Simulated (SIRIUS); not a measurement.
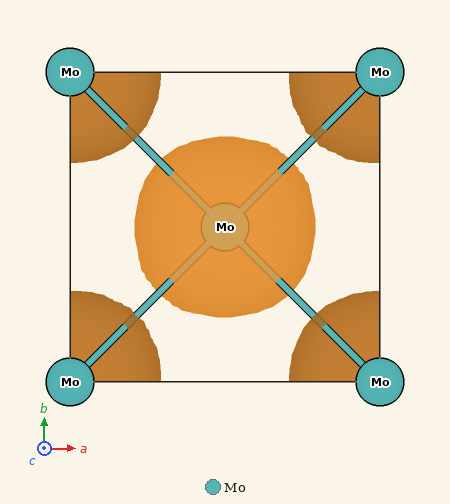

Mo. Isosurface of the electron density at 0.8 e/Å³ (orange), seen along the c axis. Sticks mark near contacts.

Space group Im-3m; a structure from a database of computed crystals, not necessarily the ambient phase.

Computed with Kohn-Sham DFT of a periodic cell, PBE, spin-orbit coupling, all-electron FP-LAPW in SIRIUS.

The calculation treats all electrons.

The calculation's input:

```
{
  "control": {
    "processing_unit": "cpu",
    "std_evp_solver_name": "lapack",
    "gen_evp_solver_name": "lapack",
    "verbosity": 2,
    "print_forces": true,
    "ortho_rf": true,
    "use_second_variation": true,
    "rmt_max": 3.0,
    "num_bands_to_print": 20,
    "save_wf": true
  },
  "parameters": {
    "electronic_structure_method": "full_potential_lapwlo",
    "xc_functionals": ["XC_GGA_X_PBE", "XC_GGA_C_PBE"],
    "core_relativity": "dirac",
    "valence_relativity": "iora",
    "num_fv_states": 20,
    "smearing": "fermi_dirac",
    "smearing_width": 0.0018374661,
    "pw_cutoff": 20,
    "gk_cutoff": 3.46,
    "lmax_apw": 10,
    "lmax_rho": 8,
    "lmax_pot": 8,
    "num_mag_dims": 3,
    "auto_rmt": 0,
    "ngridk": [12, 12, 12],
    "shiftk": [0, 0, 0],
    "num_dft_iter": 80,
    "energy_tol": 1e-07,
    "density_tol": 1e-05,
    "use_symmetry": true,
    "so_correction": true
  },
  "settings": {"tol_ne": 1e-10},
  "iterative_solver": {"type": "exact"},
  "mixer": {"type": "anderson", "beta": 0.4, "max_history": 8},
  "unit_cell": {
    "lattice_vectors": [
      [-2.9929651906, 2.9929651906, 2.9929651906],
      [2.9929651906, -2.9929651906, 2.9929651906],
      [2.9929651906, 2.9929651906, -2.9929651906]
    ],
    "atom_types": ["Mo"],
    "atom_files": {"Mo": "Mo.json"},
    "atoms": {"Mo": [[0.0, 0.0, 0.0, 0.0, 0.0, 0.0]]}
  }
}
```

Launched as:

```sh
OMP_NUM_THREADS=1 sirius.scf --input=sirius_start.json --output=start.json
OMP_NUM_THREADS=1 sirius.scf --input=sirius.json --output=output.json --task=1
OMP_NUM_THREADS=1 sirius.scf --input=sirius_bands.json --output=bands_out.json --task=2
```

Below, planes, directions and counts refer to the conventional cell (a = 3.17 Å, b = 3.17 Å, c = 3.17 Å, α = 90.00°, β = 90.00°, γ = 90.00°).

> Which contacts does the surface bridge?

At this value the density breaks into separate islands. It bridges none of the near contacts. It is pinched off along the shortest Mo–Mo (2.74 Å) contacts. On the grid the lowest density along these lines, outside the cores, is 0.37 e/Å³ (Mo–Mo, 2.74 Å).

The PBE band structure with spin-orbit coupling behind this needed 44 s of wall time on one thread of Arm Neoverse V1. The host was shared with other jobs, which can slow a run.
